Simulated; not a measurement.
# Infrared spectrum of WN₂ from first principles

WN₂ (space group P6̄m2, No. 187), a = 2.878 Å and c = 3.867 Å. Zone-centre modes computed with LDA from force constants that density-functional perturbation theory gave on 3 × 3 × 3 wavevectors, at the computed lattice constants. Each line is drawn with a width of 6 cm⁻¹, chosen for the plot; the lines are those of transverse modes, and the longitudinal ones of polar modes lie higher.

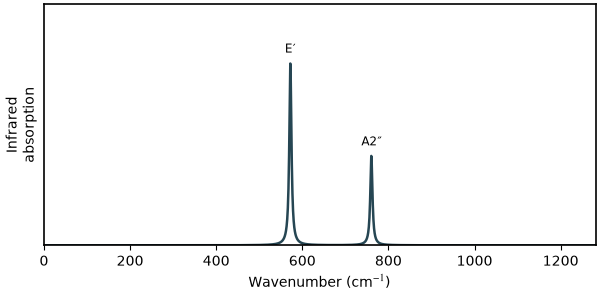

Of the 9 modes at the zone centre three are acoustic. The other 6 lie at four frequencies. In the infrared spectrum the E′ mode at 572.3 cm⁻¹ stands out.

| frequency (cm⁻¹) | modes | symmetry | infrared (strongest = 100) |
| --- | --- | --- | --- |
| 572.3 | 2 | E′ | 100 |
| 647.2 | 2 | E″ | 0 |
| 760.4 | 1 | A2″ | 49 |
| 1126.5 | 1 | A1′ | 0 |

The structure is taken as given: this run doesn't tell whether it is the form that the compound takes at room conditions.

Measured cost: 2.8 min on 2 threads of Intel Xeon Platinum 8488C (Sapphire Rapids), shared host (DFPT phonons, LDA, WN2, 3 atoms, k-mesh 9×9×9, cutoff 420 eV, q-mesh 3×3×3).
